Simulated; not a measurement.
# Energy along a hop: Li_i in P₂Ir

A Li interstitial in P₂Ir (P2₁/c), in a supercell of 48 atoms with charge +1. A path for a Li atom between two relaxed sites was found by the nudged elastic band method with three images, the highest of which climbs to the saddle (r²SCAN). Points are images; the line only guides the eye.

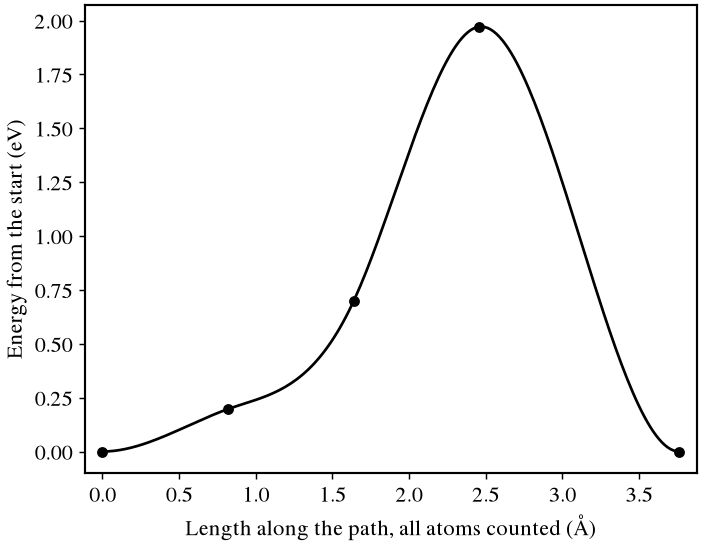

The barrier is 1.97 eV, the same both ways to within 0.01 eV. At the highest image the moving Li atom is 1.96 Å from its nearest neighbour, a P atom, against 2.12 Å at the start. With an assumed attempt frequency of 10¹³ per second, that means practically no hops at 400 K. Charged cells stand in a uniform background. Whether P₂Ir takes this structure at room conditions isn't tested here.

Values given without a source come from calculations.

Cost of the run (nudged elastic band, r2SCAN, LiP32Ir16, 49 atoms, charge +1, k-mesh 1×1×1, cutoff 500 eV): 7.5 min of wall time on 4 threads of Arm Neoverse V1, shared host.
